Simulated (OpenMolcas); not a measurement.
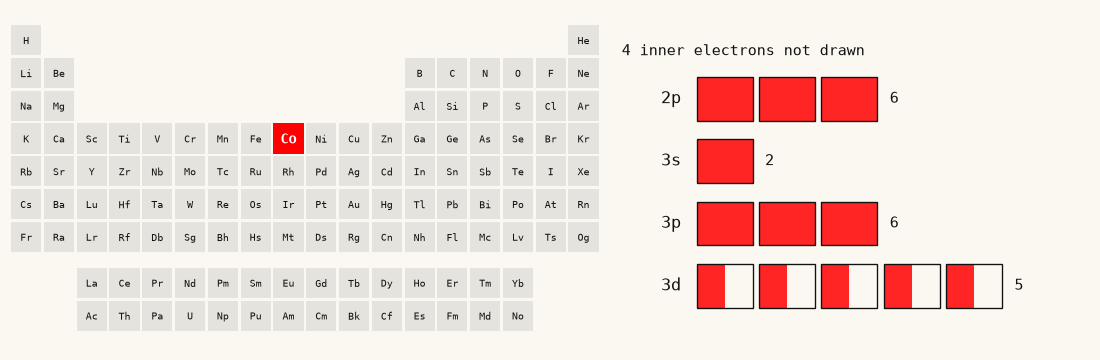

**Figure 1.** Left, the place of cobalt in the periodic table; right, the outer shells of the leading configuration of the lowest level: a box for each of the 2l + 1 orbitals, shaded by the share of the shell that is filled, with the electron count at the right.

Multiconfigurational calculation, with input and output: Co⁴⁺

System: Co⁴⁺, among 6 point charges of −2 e at 1.78 Å, tetragonal octahedron (D4h), axial distortion 0.96, whose field is part of the energies.
Method: state-averaged SS-CASPT2, IPEA shift 0.25, imaginary shift 0.1 hartree, closed shells 3s 3p correlated, active space 5 electrons in the shell 3d, basis ANO-RCC-VDZP, DKH2 scalar Hamiltonian, spin-orbit coupling by RASSI with atomic mean-field integrals (OpenMolcas).

### Input
```
&GATEWAY
Coord
1

Co 0.0 0.0 0.0
Basis=ANO-RCC-VDZP
Group=XYZ
NoMove
AngMom=0.0 0.0 0.0
AMFI
XField
3 Angstrom 0
1.780000 0.000000 0.000000 -2.000000
0.000000 1.780000 0.000000 -2.000000
0.000000 0.000000 1.708800 -2.000000
&SEWARD
&RASSCF
FileOrb=start.orb
Symmetry=1
Spin=6
nActEl=5 0 0
Inactive=3 6
Ras2=5 0
CIRoot=1 1 1
SDav=1
CIMx=300
Iter=120 100
PrWF=0.3
OrbListing=Nothing
MaxOrb=0
>>> COPY $Project.JobIph JOB001
&RASSCF
FileOrb=start.orb
Symmetry=1
Spin=4
nActEl=5 0 0
Inactive=3 6
Ras2=5 0
CIRoot=24 24 1
SDav=24
CIMx=300
Iter=120 100
PrWF=0.3
OrbListing=Nothing
MaxOrb=0
>>> COPY $Project.JobIph JOB002
&RASSCF
FileOrb=start.orb
Symmetry=1
Spin=2
nActEl=5 0 0
Inactive=3 6
Ras2=5 0
CIRoot=75 75 1
SDav=75
CIMx=300
Iter=120 100
PrWF=0.3
OrbListing=Nothing
MaxOrb=0
>>> COPY $Project.JobIph JOB003
&RASSI
NrOfJobIphs=3 1 24 75
1
1 2 3 4 5 6 7 8 9 10 11 12 13 14 15 16 17 18 19 20 21 22 23 24
1 2 3 4 5 6 7 8 9 10 11 12 13 14 15 16 17 18 19 20 21 22 23 24 25 26 27
28 29 30 31 32 33 34 35 36 37 38 39 40 41 42 43 44 45 46 47 48 49 50 51
52 53 54 55 56 57 58 59 60 61 62 63 64 65 66 67 68 69 70 71 72 73 74 75
IphNames
JOB001
JOB002
JOB003
EJob
SpinOrbit
DIPRint=1.0
SOCoupling=1000.0
Subsets=2
Property=9
'ANGMOM' 1 'ANGMOM' 2 'ANGMOM' 3 'MLTPL  1' 1 'MLTPL  1' 2 'MLTPL  1' 3
'AMFI' 1 'AMFI' 2 'AMFI' 3
SOProperty=3
'ANGMOM' 1 'ANGMOM' 2 'ANGMOM' 3
>>> COPY JOB001 $Project.JobIph
&CASPT2
Multistate=1 1
Frozen=2 3
IPEA=0.25
Imaginary=0.1
MaxIter=60
WThr=0.0 0.3 0.05
PrWF=0.5
NoMix
>>> COPY JOB002 $Project.JobIph
&CASPT2
Multistate=24 1 2 3 4 5 6 7 8 9 10 11 12 13 14 15 16 17 18 19 20 21 22
23 24
NoMult
Frozen=2 3
IPEA=0.25
Imaginary=0.1
MaxIter=60
WThr=0.0 0.3 0.05
PrWF=0.5
NoMix
>>> COPY JOB003 $Project.JobIph
&CASPT2
Multistate=75 1 2 3 4 5 6 7 8 9 10 11 12 13 14 15 16 17 18 19 20 21 22
23 24 25 26 27 28 29 30 31 32 33 34 35 36 37 38 39 40 41 42 43 44 45 46
47 48 49 50 51 52 53 54 55 56 57 58 59 60 61 62 63 64 65 66 67 68 69 70
71 72 73 74 75
NoMult
Frozen=2 3
IPEA=0.25
Imaginary=0.1
MaxIter=60
WThr=0.0 0.3 0.05
PrWF=0.5
NoMix
```

The file start.orb holds starting orbitals from an earlier step. A driver script formed the levels outside the program, from RASSI's spin-orbit matrix and the CASPT2 energies (for multi-state variants, the effective Hamiltonian), averaged over the components of each term or state. The log and the time are those of the CASPT2 step.

Launched with:
```bash
OMP_NUM_THREADS=1 MOLCAS_MEM=1689 MOLCAS_PROJECT=a pymolcas a.inp > a.log  # once for each step of the input, in one work folder
```

### Output (extracts)
```
--- CASPT2 ---
Orbital specifications:
      -----------------------

      Symmetry species                           1   2
                                                ag  au
      Frozen orbitals                            2   3
      Inactive orbitals                          1   3
      Active orbitals                            5   0
      Secondary orbitals                         7  13
      Deleted orbitals                           0   0
      Number of basis functions                 15  19
Type of calculation                        SS-CASPT2
      Fock operator                              state-specific
      IPEA shift                                 0.25
      Real shift                                 0.00
      Imaginary shift                            0.10
      The input orbitals will be transformed to quasi-canonical
Reference energy:       -1402.5072973854
      E2 (Non-variational):      -0.2497566764
      Shift correction:          -0.0000478878
      E2 (Variational):          -0.2498045642
      Total energy:           -1402.7571019496
      Residual norm:              0.0000005943
      Reference weight:           0.96841
      Contributions to the CASPT2 correlation energy
      Active & Virtual Only:         -0.0457969490
      One Inactive Excited:          -0.1317532879
      Two Inactive Excited:          -0.0722064394
::    CASPT2 Root  1     Total energy:  -1402.75710195
--- CASPT2 ---
Orbital specifications:
      -----------------------

      Symmetry species                           1   2
                                                ag  au
      Frozen orbitals                            2   3
      Inactive orbitals                          1   3
      Active orbitals                            5   0
      Secondary orbitals                         7  13
      Deleted orbitals                           0   0
      Number of basis functions                 15  19
Type of calculation                        SS-CASPT2
      Fock operator                              state-specific
      IPEA shift                                 0.25
      Real shift                                 0.00
      Imaginary shift                            0.10
      The input orbitals will be transformed to quasi-canonical
Reference energy:       -1402.3224466904
      E2 (Non-variational):      -0.2600419036
      Shift correction:          -0.0000538435
      E2 (Variational):          -0.2600957471
      Total energy:           -1402.5825424375
      Residual norm:              0.0000004597
      Reference weight:           0.96652
      Contributions to the CASPT2 correlation energy
      Active & Virtual Only:         -0.0497688191
      One Inactive Excited:          -0.1362855444
      Two Inactive Excited:          -0.0739875400
Reference energy:       -1402.3224466904
      E2 (Non-variational):      -0.2600419116
      Shift correction:          -0.0000538436
      E2 (Variational):          -0.2600957552
      Total energy:           -1402.5825424456
      Residual norm:              0.0000004597
      Reference weight:           0.96652
      Contributions to the CASPT2 correlation energy
      Active & Virtual Only:         -0.0497688298
      One Inactive Excited:          -0.1362855459
      Two Inactive Excited:          -0.0739875359
::    CASPT2 Root  1     Total energy:  -1402.58254244
::    CASPT2 Root  2     Total energy:  -1402.58254245
::    CASPT2 Root  3     Total energy:  -1402.58168354
::    CASPT2 Root  4     Total energy:  -1402.57788182
::    CASPT2 Root  5     Total energy:  -1402.57649535
::    CASPT2 Root  6     Total energy:  -1402.57649535
::    CASPT2 Root  7     Total energy:  -1402.57487306
::    CASPT2 Root  8     Total energy:  -1402.57483265
::    CASPT2 Root  9     Total energy:  -1402.57377254
::    CASPT2 Root 10     Total energy:  -1402.54465625
::    CASPT2 Root 11     Total energy:  -1402.54453061
::    CASPT2 Root 12     Total energy:  -1402.54453061
::    CASPT2 Root 13     Total energy:  -1402.54325077
::    CASPT2 Root 14     Total energy:  -1402.53956744
::    CASPT2 Root 15     Total energy:  -1402.53956743
::    CASPT2 Root 16     Total energy:  -1402.53793405
::    CASPT2 Root 17     Total energy:  -1402.53819568
::    CASPT2 Root 18     Total energy:  -1402.46109138
::    CASPT2 Root 19     Total energy:  -1402.46093413
::    CASPT2 Root 20     Total energy:  -1402.46093413
::    CASPT2 Root 21     Total energy:  -1402.45563338
::    CASPT2 Root 22     Total energy:  -1402.45563338
::    CASPT2 Root 23     Total energy:  -1402.45535113
::    CASPT2 Root 24     Total energy:  -1402.44972551
--- CASPT2 ---
Orbital specifications:
      -----------------------

      Symmetry species                           1   2
                                                ag  au
      Frozen orbitals                            2   3
      Inactive orbitals                          1   3
      Active orbitals                            5   0
      Secondary orbitals                         7  13
      Deleted orbitals                           0   0
      Number of basis functions                 15  19
Type of calculation                        SS-CASPT2
      Fock operator                              state-specific
      IPEA shift                                 0.25
      Real shift                                 0.00
      Imaginary shift                            0.10
      The input orbitals will be transformed to quasi-canonical
Reference energy:       -1402.2429441450
      E2 (Non-variational):      -0.2592338907
      Shift correction:          -0.0000552861
      E2 (Variational):          -0.2592891768
      Total energy:           -1402.5022333219
      Residual norm:              0.0000002231
      Reference weight:           0.96663
      Contributions to the CASPT2 correlation energy
      Active & Virtual Only:         -0.0479824059
      One Inactive Excited:          -0.1441509218
      Two Inactive Excited:          -0.0671005630
Reference energy:       -1402.2429441450
      E2 (Non-variational):      -0.2592338916
      Shift correction:          -0.0000552861
      E2 (Variational):          -0.2592891778
      Total energy:           -1402.5022333228
      Residual norm:              0.0000002231
      Reference weight:           0.96663
      Contributions to the CASPT2 correlation energy
      Active & Virtual Only:         -0.0479824067
      One Inactive Excited:          -0.1441509219
      Two Inactive Excited:          -0.0671005630
::    CASPT2 Root  1     Total energy:  -1402.50223332
::    CASPT2 Root  2     Total energy:  -1402.50223332
::    CASPT2 Root  3     Total energy:  -1402.50104033
::    CASPT2 Root  4     Total energy:  -1402.49886627
::    CASPT2 Root  5     Total energy:  -1402.49609026
::    CASPT2 Root  6     Total energy:  -1402.49609026
::    CASPT2 Root  7     Total energy:  -1402.49557513
::    CASPT2 Root  8     Total energy:  -1402.49554306
::    CASPT2 Root  9     Total energy:  -1402.49554306
::    CASPT2 Root 10     Total energy:  -1402.49605578
::    CASPT2 Root 11     Total energy:  -1402.49320201
::    CASPT2 Root 12     Total energy:  -1402.49298374
::    CASPT2 Root 13     Total energy:  -1402.49021994
::    CASPT2 Root 14     Total energy:  -1402.48544144
::    CASPT2 Root 15     Total energy:  -1402.48544143
::    CASPT2 Root 16     Total energy:  -1402.48415936
::    CASPT2 Root 17     Total energy:  -1402.47898339
::    CASPT2 Root 18     Total energy:  -1402.47810754
::    CASPT2 Root 19     Total energy:  -1402.47059287
::    CASPT2 Root 20     Total energy:  -1402.46824668
::    CASPT2 Root 21     Total energy:  -1402.46824668
::    CASPT2 Root 22     Total energy:  -1402.46096832
::    CASPT2 Root 23     Total energy:  -1402.45884875
::    CASPT2 Root 24     Total energy:  -1402.45795570
::    CASPT2 Root 25     Total energy:  -1402.45795570
::    CASPT2 Root 26     Total energy:  -1402.44492317
::    CASPT2 Root 27     Total energy:  -1402.44279687
::    CASPT2 Root 28     Total energy:  -1402.44201214
::    CASPT2 Root 29     Total energy:  -1402.44201214
::    CASPT2 Root 30     Total energy:  -1402.43640336
```

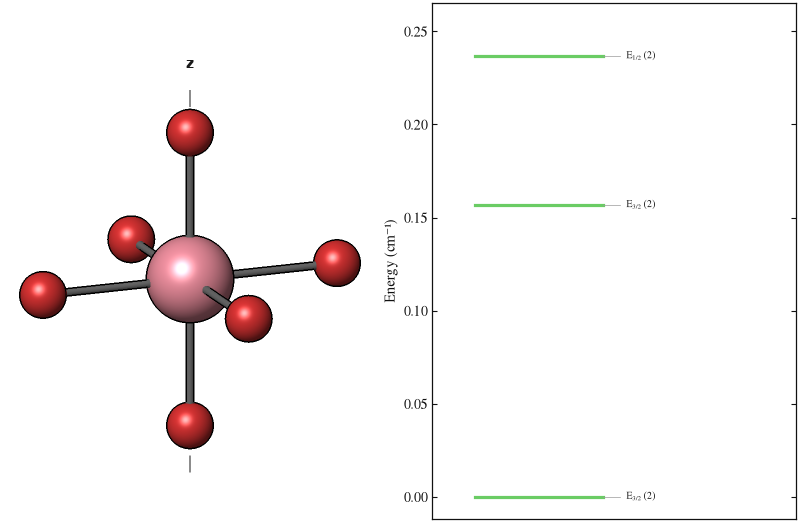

**Figure 2.** Co⁴⁺ (3d⁵) among 6 point charges of −2 e at 1.78 Å, arranged as: tetragonal octahedron (D4h), axial distortion 0.96, with its levels. Labels give the representation in O, Td, D4 or D3 as the site allows (double group for half-integer spin) where it could be assigned and, in brackets, the degeneracy; spin-free states, where drawn, share the zero of the spin-orbit levels. The ground level is E₃/₂, a Kramers doublet, 100 % from states of spin multiplicity 6. Its principal g values are 0.02, 0.02 and 10.01, easy-axis. The next level lies at 0.16 cm⁻¹ (E₃/₂).

### Summary

- outcome: converged
- energy of the lowest spin-free term: −1402.75710 hartree
- energy of the lowest spin-orbit level: −1402.75735 hartree
- CASPT2 correlation energy: −0.2498 hartree
- largest spread among components of a term: 0.0 cm⁻¹
- lowest reference weight: 0.958
- hardware: 1 thread of Arm Neoverse V1, 24 GiB of memory available, shared host
- wall time: 7.2 s

### Notes

Caveats: point charges lack covalency, field too small at true ligand charges; small active space favours high spin, ground spin may be wrong.
